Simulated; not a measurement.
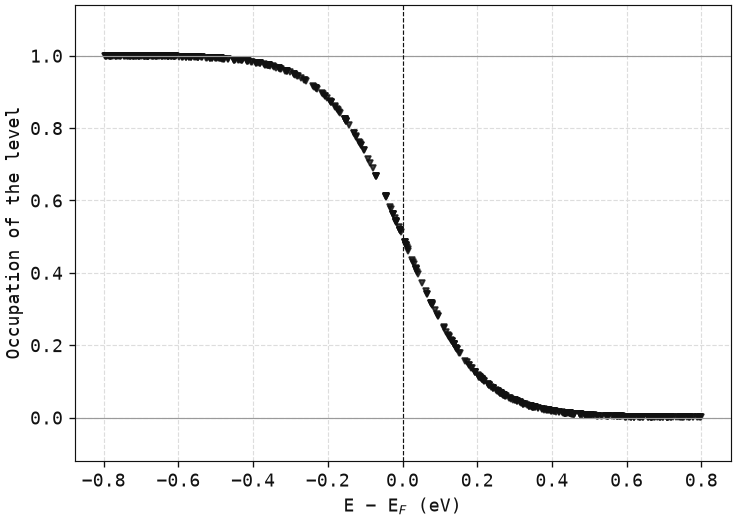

Occupations of the one-electron levels of the k mesh against their energy, from a run on VH2, space group Fm-3m (No. 225), 6 atoms in the cell, with the program.

Name the smearing function and its width.

Fermi-Dirac smearing with a width of 0.1 eV. The occupations stay between 0 and 1 and have long exponential tails; the slope at the Fermi level is 1/(4 × width).

The run behind this (6 atoms in its input) took 3.3 s (wall time) on one thread of AMD EPYC 9R45 (Zen 5). The host was shared with other jobs. The program was a development build.
